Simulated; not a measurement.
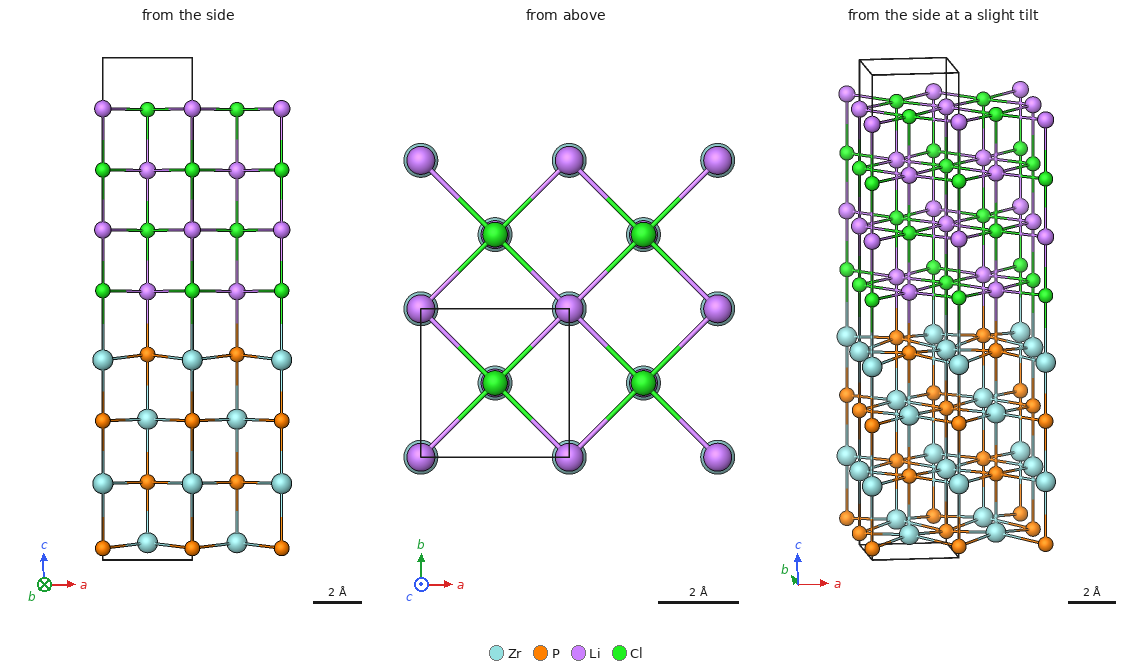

A ball-and-stick picture of a periodic stack of two materials, seen from the side, from above and from the side at a slight tilt; the box is the simulation cell in a reduced setting, and 2×2 cells are drawn in the plane (a layer on the cell's face shows at both ends).

**Name the layers and the planes on which they meet.**

ZrP (1 0 0) (Fm-3m, 8 atoms) and LiCl (1 0 0) (Fm-3m, 8 atoms).

**Give the in-plane cell and the period of the stack.**

The in-plane vectors are 3.74 and 3.74 Å long, those of ZrP, to which LiCl is strained; the stack repeats after 21.0 Å.

The atoms and the stacking vector were relaxed with DFT PBE, scalar-relativistic, plane waves, PAW, the in-plane cell held. The two parents, named as they started, are listed structures, not always the stable forms, and thin layers can change their stacking on relaxation.

The PBE cell relaxation behind this (16 atoms in its input) took 5.6 min (wall time) on 2 threads (processor not recorded). Launch command: `dft run input.yaml --threads 2 --pin off --max-ram 6144MiB --backend cpu --events-out ev --progress --plain --runs-dir out`. The program was a development build.
